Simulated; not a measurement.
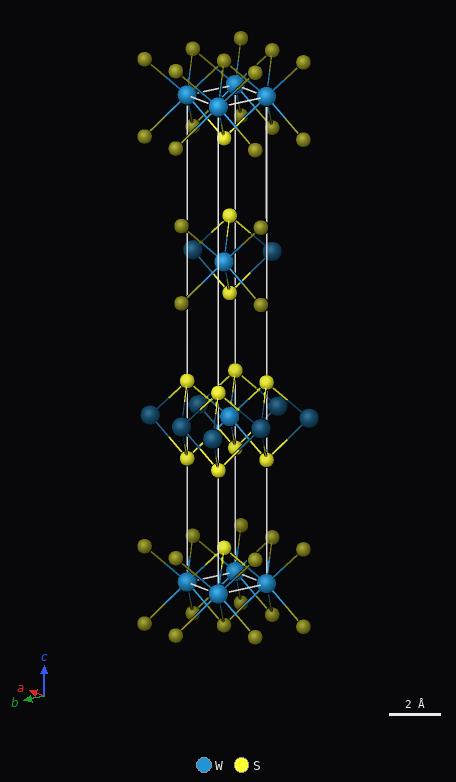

*The structure as given in the input (ball-and-stick view of the cell 3 times as large as that of the calculation, set on its symmetry axes, seen at an oblique angle; neighbours outside the cell are drawn fainter).*

Near neighbours in the crystal (not all of them lie inside the picture): W has 6 S at 2.41 Å; S has 3 W at 2.41 Å.

## Phonon calculation of WS₂

The run: phonon calculation of WS₂ (R3m, 3 atoms in the cell). Method and program: DFT, r2SCAN, PAW with the program's default frozen-core files, scalar-relativistic; harmonic phonons by finite displacements, no spin polarisation.

The structure derives from an entry of the Crystallography Open Database. It belongs to a series of runs on one base structure; here: zone-centre phonons by PAW.

## Output
```
Engine: dft, x86_64-unknown-linux-gnu
Pseudopotentials: kind: paw
Pseudopotential: W, paw, valence charge 14, recommended cutoff 500 eV (meta_gga), W.paw
Pseudopotential: S, paw, valence charge 6, recommended cutoff 500 eV (meta_gga), S.paw
Functional definition: r2SCAN
  parameter k0 = 0.174
  parameter k1 = 0.065
  parameter a1 = 4.9479
  exchange = r2scan_x(k0 = k0, k1 = k1, a1 = a1)
  correlation = r2scan_c
Crystal: 3 atoms, lattice volume = 57.401 Å³
Basis set: ecut = 500 eV, 1433 PW (Γ), exchange–correlation on 250×250×250 points (125 copies of the dense FFT grid, shifted against one another)
Bands: 17, of which v1, the nominal top of the filled ones, is band 13 counted from 1 (12 counted from 0)
Symmetry: 6 space group operations
k-points: 65 of 512 (time reversal used)
Non-local potential: W, projectors of the file, l = 0: 3, l = 1: 2, l = 2: 2, l = 3: 1
Non-local potential: S, projectors of the file, l = 0: 2, l = 1: 2, l = 2: 2
PAW form: soft (Blöchl's): semilocal exchange-correlation on the pseudo side does not see the compensation charge
PAW frozen core: W, regenerated for the run's functional (the file was generated under x = pbe(κ = 0.804, μ = 0.2195149727645171), c = pbe(β = 0.06672455060314922))
PAW frozen core: S, regenerated for the run's functional (the file was generated under x = pbe(κ = 0.804, μ = 0.2195149727645171), c = pbe(β = 0.06672455060314922))
PAW one-centre angular grid: W, 590 points (default); XC on 160 Gauss nodes
PAW one-centre angular grid: S, 302 points (default); XC on 160 Gauss nodes
Initial density: superposition of atomic densities (neutral atoms: chi_scale 0, normalization atom), corrected by the library's trained network
Initial wavefunctions: pseudopotential atomic-orbital guess
Functional: x = r2scan, c = r2scan; τ floored in thin density (d = 2e-4 eV/Å³)
SCF iter   1: F=—  HF=-12211.579558 eV  |F-HF|=—  |Δ(HF+E_count)|=         —  Δρ=7.96e-3  dr2=3.08e-2  dr2_τ=8.38e-2  ethr=1.77e-3  ⟨swp⟩=5.0  Hψ=5531  notcnv=0  defer=102
preconditioner: auto → none  [insulator: Δε(μ)=1.536 eV  Ē_g=9.198 eV  n_scr=16 (ndim 8)  ℏωp=20.8 eV  f_vac=0.058  ε∞_Penn≈6.1]
SCF iter   2: F=—  HF=-12211.658259 eV  |F-HF|=—  |Δ(HF+E_count)|=   7.87e-2  Δρ=7.10e-3  dr2=7.32e-2  dr2_τ=4.91e-3  ethr=1.18e-4  ⟨swp⟩=3.1  Hψ=2465  notcnv=0  defer=129
SCF iter   3: F=—  HF=-12211.648390 eV  |F-HF|=—  |Δ(HF+E_count)|=   9.87e-3  Δρ=3.36e-3  dr2=4.31e-3  dr2_τ=3.67e-4  ethr=1.18e-4  ⟨swp⟩=2.6  Hψ=1745  notcnv=0  defer=129
SCF iter   4: F=—  HF=-12211.650335 eV  |F-HF|=—  |Δ(HF+E_count)|=   1.94e-3  Δρ=1.11e-3  dr2=4.85e-4  dr2_τ=4.75e-5  ethr=1.66e-5  ⟨swp⟩=2.2  Hψ=1722  notcnv=0  defer=129
SCF iter   5: F=—  HF=-12211.650614 eV  |F-HF|=—  |Δ(HF+E_count)|=   2.79e-4  Δρ=2.56e-4  dr2=1.09e-4  dr2_τ=4.43e-6  ethr=1.86e-6  ⟨swp⟩=2.3  Hψ=1893  notcnv=0  defer=130
SCF iter   6: F=—  HF=-12211.650595 eV  |F-HF|=—  |Δ(HF+E_count)|=   1.84e-5  Δρ=1.21e-4  dr2=1.26e-5  dr2_τ=7.12e-7  ethr=4.20e-7  ⟨swp⟩=2.0  Hψ=1474  notcnv=0  defer=73
SCF iter   7: F=—  HF=-12211.650590 eV  |F-HF|=—  |Δ(HF+E_count)|=   5.45e-6  Δρ=4.29e-5  dr2=4.85e-7  dr2_τ=3.44e-8  ethr=4.83e-8  ⟨swp⟩=2.0  Hψ=1599  notcnv=0  defer=24
SCF iter   8: F=—  HF=-12211.650578 eV  |F-HF|=—  |Δ(HF+E_count)|=   1.20e-5  Δρ=1.09e-5  dr2=3.88e-8  dr2_τ=2.52e-9  ethr=1.86e-9  ⟨swp⟩=2.0  Hψ=1835  notcnv=0  defer=13
SCF iter   9: F=—  HF=-12211.650578 eV  |F-HF|=—  |Δ(HF+E_count)|=   3.89e-8  Δρ=1.40e-6  dr2=8.79e-10  dr2_τ=1.67e-10  ethr=1.49e-10  ⟨swp⟩=2.1  Hψ=1815  notcnv=0  defer=13
SCF iter  10: F=-12211.650578 eV  HF=-12211.650578 eV  |F-HF|=7.28e-12  |Δ(HF+E_count)|=  1.56e-10  Δρ=2.82e-7  dr2=4.81e-11  dr2_τ=4.50e-12  ethr=1.00e-12  ⟨swp⟩=6.2  Hψ=6882  notcnv=0
SCF 1 converged in 10 iterations: F = -12211.650578 eV  dr2 = 4.81e-11
  greatest PAW one-centre occupation: 0.999 electrons in one spin orbital (limit 2), on the W atom at site 0 (counted from 0), in its partial waves of l = 0
Initial density: handed on by an earlier stage of this run
Initial wavefunctions: those handed on with the density
iter 1 solved again at ethr=1.00e-12 eV; its pass at ethr=3.10e-3 eV (dr2=4.95e-11 eV) is discarded
SCF iter   1: F=—  HF=-12211.650578 eV  |F-HF|=—  |Δ(HF+E_count)|=         —  Δρ=2.82e-7  dr2=4.81e-11  dr2_τ=4.51e-12  ethr=1.00e-12  ⟨swp⟩=2.6  Hψ=5691  notcnv=0
preconditioner: auto → none  [insulator: Δε(μ)=1.547 eV  Ē_g=9.230 eV  n_scr=16 (ndim 8)  ℏωp=20.8 eV  f_vac=0.055  ε∞_Penn≈6.1]
SCF iter   2: F=-12211.650578 eV  HF=-12211.650578 eV  |F-HF|=2.18e-11  |Δ(HF+E_count)|=  1.64e-11  Δρ=1.61e-7  dr2=3.20e-11  dr2_τ=2.60e-12  ethr=1.00e-12  ⟨swp⟩=5.1  Hψ=4260  notcnv=0
SCF 2 converged in 2 iterations: F = -12211.650578 eV  dr2 = 3.20e-11
Symmetry: 2 space group operations
k-points: 150 of 512 (time reversal used)
iter 1 solved again at ethr=1.78e-8 eV; its pass at ethr=3.10e-3 eV (dr2=4.64e-6 eV) is discarded
SCF iter   1: F=—  HF=-12211.650547 eV  |F-HF|=—  |Δ(HF+E_count)|=         —  Δρ=9.75e-5  dr2=5.75e-6  dr2_τ=5.90e-7  ethr=1.78e-8  ⟨swp⟩=3.0  Hψ=13615  notcnv=0  defer=289
preconditioner: auto → none  [insulator: Δε(μ)=1.546 eV  Ē_g=9.233 eV  n_scr=16 (ndim 8)  ℏωp=20.8 eV  f_vac=0.056  ε∞_Penn≈6.1]
SCF iter   2: F=—  HF=-12211.650545 eV  |F-HF|=—  |Δ(HF+E_count)|=   1.29e-6  Δρ=5.36e-5  dr2=3.59e-6  dr2_τ=1.52e-7  ethr=1.78e-8  ⟨swp⟩=2.0  Hψ=3753  notcnv=0  defer=153
SCF iter   3: F=—  HF=-12211.650546 eV  |F-HF|=—  |Δ(HF+E_count)|=   8.44e-7  Δρ=3.07e-5  dr2=8.54e-7  dr2_τ=4.26e-8  ethr=1.38e-8  ⟨swp⟩=2.0  Hψ=3613  notcnv=0  defer=150
SCF iter   4: F=—  HF=-12211.650533 eV  |F-HF|=—  |Δ(HF+E_count)|=   1.26e-5  Δρ=1.50e-5  dr2=1.61e-7  dr2_τ=3.87e-9  ethr=3.28e-9  ⟨swp⟩=1.3  Hψ=2917  notcnv=0  defer=45
SCF iter   5: F=—  HF=-12211.650533 eV  |F-HF|=—  |Δ(HF+E_count)|=   8.66e-9  Δρ=6.40e-6  dr2=5.69e-8  dr2_τ=3.34e-9  ethr=6.19e-10  ⟨swp⟩=2.4  Hψ=3731  notcnv=0  defer=45
SCF iter   6: F=—  HF=-12211.650533 eV  |F-HF|=—  |Δ(HF+E_count)|=   5.86e-9  Δρ=1.89e-6  dr2=7.02e-10  dr2_τ=1.13e-10  ethr=2.19e-10  ⟨swp⟩=2.3  Hψ=3426  notcnv=0  defer=45
SCF iter   7: F=—  HF=-12211.650533 eV  |F-HF|=—  |Δ(HF+E_count)|=  8.48e-10  Δρ=5.22e-7  dr2=8.82e-11  dr2_τ=1.09e-11  ethr=2.70e-12  ⟨swp⟩=2.0  Hψ=4332  notcnv=0  defer=45
SCF iter   8: F=-12211.650533 eV  HF=-12211.650533 eV  |F-HF|=9.09e-12  |Δ(HF+E_count)|=  5.09e-11  Δρ=8.95e-8  dr2=2.84e-12  dr2_τ=2.98e-13  ethr=1.00e-12  ⟨swp⟩=5.8  Hψ=14279  notcnv=0
SCF 3 converged in 8 iterations: F = -12211.650533 eV  dr2 = 2.84e-12
iter 1 solved again at ethr=2.59e-12 eV; its pass at ethr=3.10e-3 eV (dr2=6.74e-10 eV) is discarded
SCF iter   1: F=—  HF=-12211.650539 eV  |F-HF|=—  |Δ(HF+E_count)|=         —  Δρ=1.23e-6  dr2=5.62e-10  dr2_τ=2.50e-9  ethr=2.59e-12  ⟨swp⟩=3.8  Hψ=14679  notcnv=0  defer=154
preconditioner: auto → none  [insulator: Δε(μ)=1.546 eV  Ē_g=9.227 eV  n_scr=16 (ndim 8)  ℏωp=20.8 eV  f_vac=0.055  ε∞_Penn≈6.1]
SCF iter   2: F=—  HF=-12211.650539 eV  |F-HF|=—  |Δ(HF+E_count)|=  7.99e-10  Δρ=6.55e-7  dr2=2.91e-10  dr2_τ=2.98e-11  ethr=2.16e-12  ⟨swp⟩=2.0  Hψ=3900  notcnv=0  defer=154
SCF iter   3: F=—  HF=-12211.650539 eV  |F-HF|=—  |Δ(HF+E_count)|=  3.64e-11  Δρ=4.60e-7  dr2=1.85e-10  dr2_τ=8.86e-12  ethr=1.12e-12  ⟨swp⟩=2.0  Hψ=3633  notcnv=0  defer=154
SCF iter   4: F=—  HF=-12211.650539 eV  |F-HF|=—  |Δ(HF+E_count)|=  3.64e-12  Δρ=1.88e-7  dr2=1.79e-11  dr2_τ=1.32e-12  ethr=1.00e-12  ⟨swp⟩=2.1  Hψ=3115  notcnv=0  defer=154
SCF iter   5: F=-12211.650539 eV  HF=-12211.650539 eV  |F-HF|=3.64e-12  |Δ(HF+E_count)|=  9.09e-12  Δρ=9.57e-8  dr2=5.90e-12  dr2_τ=6.21e-13  ethr=1.00e-12  ⟨swp⟩=7.0  Hψ=12459  notcnv=0
SCF 4 converged in 5 iterations: F = -12211.650539 eV  dr2 = 5.90e-12
iter 1 solved again at ethr=1.80e-8 eV; its pass at ethr=3.10e-3 eV (dr2=4.69e-6 eV) is discarded
SCF iter   1: F=—  HF=-12211.650548 eV  |F-HF|=—  |Δ(HF+E_count)|=         —  Δρ=9.70e-5  dr2=5.70e-6  dr2_τ=5.83e-7  ethr=1.80e-8  ⟨swp⟩=3.1  Hψ=13624  notcnv=0  defer=289
preconditioner: auto → none  [insulator: Δε(μ)=1.545 eV  Ē_g=9.226 eV  n_scr=16 (ndim 8)  ℏωp=20.8 eV  f_vac=0.055  ε∞_Penn≈6.1]
SCF iter   2: F=—  HF=-12211.650550 eV  |F-HF|=—  |Δ(HF+E_count)|=   2.37e-6  Δρ=5.35e-5  dr2=3.60e-6  dr2_τ=1.51e-7  ethr=1.80e-8  ⟨swp⟩=2.0  Hψ=3750  notcnv=0  defer=153
SCF iter   3: F=—  HF=-12211.650547 eV  |F-HF|=—  |Δ(HF+E_count)|=   3.01e-6  Δρ=3.06e-5  dr2=8.43e-7  dr2_τ=4.23e-8  ethr=1.39e-8  ⟨swp⟩=2.0  Hψ=3607  notcnv=0  defer=150
SCF iter   4: F=—  HF=-12211.650537 eV  |F-HF|=—  |Δ(HF+E_count)|=   1.07e-5  Δρ=1.50e-5  dr2=1.61e-7  dr2_τ=4.05e-9  ethr=3.24e-9  ⟨swp⟩=1.3  Hψ=2960  notcnv=0  defer=45
SCF iter   5: F=—  HF=-12211.650537 eV  |F-HF|=—  |Δ(HF+E_count)|=   1.00e-8  Δρ=6.80e-6  dr2=6.59e-8  dr2_τ=3.85e-9  ethr=6.20e-10  ⟨swp⟩=2.3  Hψ=3707  notcnv=0  defer=45
SCF iter   6: F=—  HF=-12211.650537 eV  |F-HF|=—  |Δ(HF+E_count)|=   6.86e-9  Δρ=1.93e-6  dr2=7.94e-10  dr2_τ=1.08e-10  ethr=2.54e-10  ⟨swp⟩=2.3  Hψ=3365  notcnv=0  defer=45
SCF iter   7: F=—  HF=-12211.650537 eV  |F-HF|=—  |Δ(HF+E_count)|=  8.79e-10  Δρ=5.01e-7  dr2=8.84e-11  dr2_τ=1.08e-11  ethr=3.06e-12  ⟨swp⟩=2.0  Hψ=4328  notcnv=0  defer=45
SCF iter   8: F=-12211.650537 eV  HF=-12211.650537 eV  |F-HF|=0.00e0  |Δ(HF+E_count)|=  6.00e-11  Δρ=8.89e-8  dr2=3.02e-12  dr2_τ=3.10e-13  ethr=1.00e-12  ⟨swp⟩=5.8  Hψ=14240  notcnv=0
SCF 5 converged in 8 iterations: F = -12211.650537 eV  dr2 = 3.02e-12
iter 1 solved again at ethr=1.73e-12 eV; its pass at ethr=3.10e-3 eV (dr2=4.51e-10 eV) is discarded
SCF iter   1: F=—  HF=-12211.650535 eV  |F-HF|=—  |Δ(HF+E_count)|=         —  Δρ=1.13e-6  dr2=4.38e-10  dr2_τ=2.33e-9  ethr=1.73e-12  ⟨swp⟩=3.7  Hψ=14914  notcnv=0  defer=154
SCF iter   2: F=—  HF=-12211.650535 eV  |F-HF|=—  |Δ(HF+E_count)|=  7.26e-10  Δρ=5.51e-7  dr2=1.07e-10  dr2_τ=2.21e-11  ethr=1.69e-12  ⟨swp⟩=2.0  Hψ=3900  notcnv=0  defer=154
SCF iter   3: F=—  HF=-12211.650535 eV  |F-HF|=—  |Δ(HF+E_count)|=  7.64e-11  Δρ=4.01e-7  dr2=1.95e-10  dr2_τ=9.79e-12  ethr=1.00e-12  ⟨swp⟩=2.0  Hψ=3461  notcnv=0  defer=154
SCF iter   4: F=—  HF=-12211.650535 eV  |F-HF|=—  |Δ(HF+E_count)|=  1.09e-11  Δρ=1.65e-7  dr2=1.15e-11  dr2_τ=8.99e-13  ethr=1.00e-12  ⟨swp⟩=2.3  Hψ=3386  notcnv=0  defer=154
SCF iter   5: F=-12211.650535 eV  HF=-12211.650535 eV  |F-HF|=7.28e-12  |Δ(HF+E_count)|=    0.00e0  Δρ=4.68e-8  dr2=2.35e-12  dr2_τ=9.51e-14  ethr=1.00e-12  ⟨swp⟩=6.2  Hψ=11486  notcnv=0
SCF 6 converged in 5 iterations: F = -12211.650535 eV  dr2 = 2.35e-12
iter 1 solved again at ethr=3.80e-8 eV; its pass at ethr=3.10e-3 eV (dr2=9.88e-6 eV) is discarded
SCF iter   1: F=—  HF=-12211.650513 eV  |F-HF|=—  |Δ(HF+E_count)|=         —  Δρ=1.38e-4  dr2=1.42e-5  dr2_τ=1.17e-6  ethr=3.80e-8  ⟨swp⟩=3.3  Hψ=15182  notcnv=0  defer=299
preconditioner: auto → none  [insulator: Δε(μ)=1.546 eV  Ē_g=9.230 eV  n_scr=16 (ndim 8)  ℏωp=20.8 eV  f_vac=0.055  ε∞_Penn≈6.1]
SCF iter   2: F=—  HF=-12211.650514 eV  |F-HF|=—  |Δ(HF+E_count)|=   5.75e-7  Δρ=9.17e-5  dr2=1.34e-5  dr2_τ=5.27e-7  ethr=3.80e-8  ⟨swp⟩=2.6  Hψ=4747  notcnv=0  defer=196
SCF iter   3: F=—  HF=-12211.650511 eV  |F-HF|=—  |Δ(HF+E_count)|=   3.17e-6  Δρ=4.88e-5  dr2=9.80e-7  dr2_τ=6.32e-8  ethr=3.80e-8  ⟨swp⟩=2.1  Hψ=3575  notcnv=0  defer=147
SCF iter   4: F=—  HF=-12211.650499 eV  |F-HF|=—  |Δ(HF+E_count)|=   1.17e-5  Δρ=1.47e-5  dr2=4.94e-8  dr2_τ=3.91e-9  ethr=3.77e-9  ⟨swp⟩=2.5  Hψ=3797  notcnv=0  defer=44
SCF iter   5: F=—  HF=-12211.650499 eV  |F-HF|=—  |Δ(HF+E_count)|=   3.47e-8  Δρ=3.30e-6  dr2=4.12e-9  dr2_τ=4.93e-10  ethr=1.90e-10  ⟨swp⟩=2.3  Hψ=4241  notcnv=0  defer=44
SCF iter   6: F=—  HF=-12211.650499 eV  |F-HF|=—  |Δ(HF+E_count)|=   3.39e-9  Δρ=2.46e-6  dr2=1.11e-8  dr2_τ=6.11e-10  ethr=1.59e-11  ⟨swp⟩=2.6  Hψ=4902  notcnv=0  defer=44
SCF iter   7: F=—  HF=-12211.650499 eV  |F-HF|=—  |Δ(HF+E_count)|=   1.67e-9  Δρ=4.86e-7  dr2=1.05e-10  dr2_τ=1.37e-11  ethr=1.59e-11  ⟨swp⟩=2.0  Hψ=3594  notcnv=0  defer=44
SCF iter   8: F=-12211.650499 eV  HF=-12211.650499 eV  |F-HF|=3.64e-12  |Δ(HF+E_count)|=  4.18e-11  Δρ=9.98e-8  dr2=2.62e-12  dr2_τ=3.17e-13  ethr=1.00e-12  ⟨swp⟩=5.4  Hψ=14187  notcnv=0
SCF 7 converged in 8 iterations: F = -12211.650499 eV  dr2 = 2.62e-12
iter 1 solved again at ethr=3.42e-12 eV; its pass at ethr=3.10e-3 eV (dr2=8.90e-10 eV) is discarded
SCF iter   1: F=—  HF=-12211.650496 eV  |F-HF|=—  |Δ(HF+E_count)|=         —  Δρ=1.99e-6  dr2=1.06e-9  dr2_τ=8.95e-8  ethr=3.42e-12  ⟨swp⟩=3.2  Hψ=14817  notcnv=0  defer=154
preconditioner: auto → none  [insulator: Δε(μ)=1.545 eV  Ē_g=9.230 eV  n_scr=16 (ndim 8)  ℏωp=20.8 eV  f_vac=0.055  ε∞_Penn≈6.1]
SCF iter   2: F=—  HF=-12211.650496 eV  |F-HF|=—  |Δ(HF+E_count)|=   1.77e-8  Δρ=1.41e-6  dr2=1.92e-9  dr2_τ=2.33e-10  ethr=3.42e-12  ⟨swp⟩=3.2  Hψ=5230  notcnv=0  defer=154
SCF iter   3: F=—  HF=-12211.650496 eV  |F-HF|=—  |Δ(HF+E_count)|=  2.15e-10  Δρ=9.58e-7  dr2=2.74e-10  dr2_τ=4.32e-11  ethr=3.42e-12  ⟨swp⟩=2.0  Hψ=3573  notcnv=0  defer=154
SCF iter   4: F=—  HF=-12211.650496 eV  |F-HF|=—  |Δ(HF+E_count)|=  8.19e-11  Δρ=4.54e-7  dr2=3.84e-11  dr2_τ=1.51e-11  ethr=1.05e-12  ⟨swp⟩=2.4  Hψ=3713  notcnv=0  defer=154
SCF iter   5: F=—  HF=-12211.650496 eV  |F-HF|=—  |Δ(HF+E_count)|=  2.73e-11  Δρ=1.46e-7  dr2=2.50e-11  dr2_τ=1.30e-12  ethr=1.00e-12  ⟨swp⟩=1.0  Hψ=2550  notcnv=0  defer=154
SCF iter   6: F=-12211.650496 eV  HF=-12211.650496 eV  |F-HF|=5.46e-12  |Δ(HF+E_count)|=  1.82e-12  Δρ=6.73e-8  dr2=1.48e-12  dr2_τ=1.58e-13  ethr=1.00e-12  ⟨swp⟩=6.0  Hψ=13049  notcnv=0
SCF 8 converged in 6 iterations: F = -12211.650496 eV  dr2 = 1.48e-12
SCF converged after 2 iterations
Free energy (F): -12211.650578 eV
Harris-Foulkes:  -12211.650578 eV  (|F-HF|=2.18e-11)
Internal energy: -12211.650578 eV  (E = F + TS)
E sigma→0 (E₀):  -12211.650578 eV
Fermi energy:    10.233399 eV
--- Per-component energies (eV) ---
  E_band       = -238.466713
  E_kinetic    = 666.312343
  E_local      = -2036.155866  (includes V_loc(G=0)·N_el)
  E_nonlocal   = 57.736159
  E_hartree    = 822.369203
  E_xc         = -433.190807
  E_vxc        = -449.829717  (∫ρ·V_xc dr)
  E_paw        = -9812.181978  (= ΣΔE_a)
  E_vpaw       = -143.573356  (= ΣTr[D̂ρ^β])
  E_aug_tail   = -0.000048  (compensation charges beyond the density's cutoff)
  E_vtau       = 22.305225  (kinetic-family band-sum trace: ∫τ·v_τ [+ j·A + Jᵃ·Aᵃ] dr)
  E_ewald      = -1475.732102
  E_core_change = -0.807482  (= ΣΔE_core)
  E_smearing   = -0.000000  (= −TS)
  E_closure    = 0.000000  (closes the sum)
  Σ components = -12211.650578   (vs F -12211.650578, Δ=0.00e0)
--- Forces (eV/Å), atoms counted from 1 ---
  atom   1  W     -0.00000000    -0.00000000     0.00122768
  atom   2  S     -0.00000000     0.00000000     0.00044160
  atom   3  S     -0.00000000    -0.00000000    -0.00166995
  max |Σ_I F_I| component: 6.72e-7 eV/Å
--- Band table (eV; the first three rows and the last of 65) ---
  k-point 0: bands = ["-66.1878", "-29.8227", "-29.6671", "-29.6671", "-5.8525", "-3.9548", "2.7653", "6.6350", "6.6350", "7.9110", "7.9110", "8.3291", "9.3116", "12.7528", "12.7528", "12.9663", "12.9663"]
  k-point 1: bands = ["-66.1851", "-29.8128", "-29.7205", "-29.6794", "-5.5870", "-3.8717", "3.0831", "6.0132", "6.8895", "6.9828", "7.5259", "8.6491", "9.2848", "12.3215", "12.7514", "12.7527", "13.2055"]
  k-point 2: bands = ["-66.1784", "-29.8476", "-29.7889", "-29.7092", "-4.8834", "-3.6535", "3.7391", "4.9406", "5.7886", "6.8067", "7.5112", "8.2682", "8.7742", "11.9389", "12.4564", "13.3618", "13.9820"]
  k-point 64: bands = ["-66.1878", "-29.8228", "-29.6671", "-29.6671", "-5.7520", "-4.1560", "3.3815", "6.6280", "6.6280", "6.7705", "7.9255", "7.9255", "10.2334", "12.7954", "12.7954", "12.9027", "12.9027"]
--- Phonons: 6 displaced members + reference (amplitude 0.0025 Å, Σ member SCF iterations 40) ---
  symmetry images taken by strict's conditions (phonons.symmetry_images: auto; settled by no image being taken that strict refuses)
  ASR residual: 1.760e-4 → 0.000e0 eV/Å²; symmetrization residual: 7.283e-5 eV/Å²
  largest component of a force at the reference: 1.7e-3 eV/Å
  ASR residual per site (eV/Å²): 1.15e-4 1.62e-4 1.76e-4
  Γ frequencies (cm⁻¹): 0.00 0.00 0.00 295.79 295.79 354.01 354.01 422.06 436.50
  density of states and harmonic sums: on the 22×22×22 q-mesh, interpolated from the force constants of a 1×1×1 supercell (no non-analytic term)
  largest difference from the sums on the solved wave vectors: F 4.42e-1 eV, S 7.00e-4 and C_V 2.58e-4 eV/K
  zero-point energy: 0.154984 eV/cell   skipped modes (ω ≤ 0): 36, of them read as no rigid motion or as one in doubt: 33 (5.917e-3 modes/cell left out, lowest 0.00 cm⁻¹)   left out of the sums: 6.89e-4 of the cell's modes: C_V's classical limit lies that fraction below 3 k_B per atom; for a crystal, a wire or a layer, F and S can be off by more, and a phonons.interpolated_qmesh denser along its periods is the remedy for the sampling
```

The run was set up as follows.

## The input
```yaml
crystal:
  lattice:
    - [1.59108380209, 0.91861266144, 6.54548819468]
    - [-1.59108380209, 0.91861266144, 6.54548819468]
    - [0.0, -1.83722532288, 6.54548819468]
  atoms:
    - { symbol: W, position: [-0.000675347105, -0.000675347105, -0.000675347105] }
    - { symbol: S, position: [0.745382571533, 0.745382571533, 0.745382571533] }
    - { symbol: S, position: [0.586592775573, 0.586592775573, 0.586592775573] }
kpoints:
  mp_grid: { grid: [8, 8, 8] }
scf:
  occupations: { method: fixed }
hamiltonian:
  xc: r2scan
  pseudopotentials: { kind: paw }
phonons:
  supercell: [1, 1, 1]
```

Launched with:
```bash
dft run input.yaml --threads 1 --pin off --max-ram 3072MiB --backend cpu --events-out ev --progress --plain --runs-dir out
```

## Key numbers

```json
{"quantity": "outcome", "value": "converged"}
{"quantity": "space group (tolerance 0.01 Å)", "value": "R3m (160)"}
{"quantity": "electrons treated", "value": "26"}
{"quantity": "free energy", "value": "−12211.6506 eV"}
{"quantity": "Fermi energy", "value": "10.233 eV"}
{"quantity": "gap on the k-point mesh", "value": "1.55 eV"}
{"quantity": "largest force (length of the vector)", "value": "0.002 eV/Å"}
{"quantity": "hardware", "value": "1 thread of AMD EPYC (Zen 5), 176 GiB of memory available, shared host"}
{"quantity": "wall time", "value": "97 s"}
{"quantity": "peak memory", "value": "1.6 GiB"}
```

Spin–orbit coupling is left out, which matters for W.
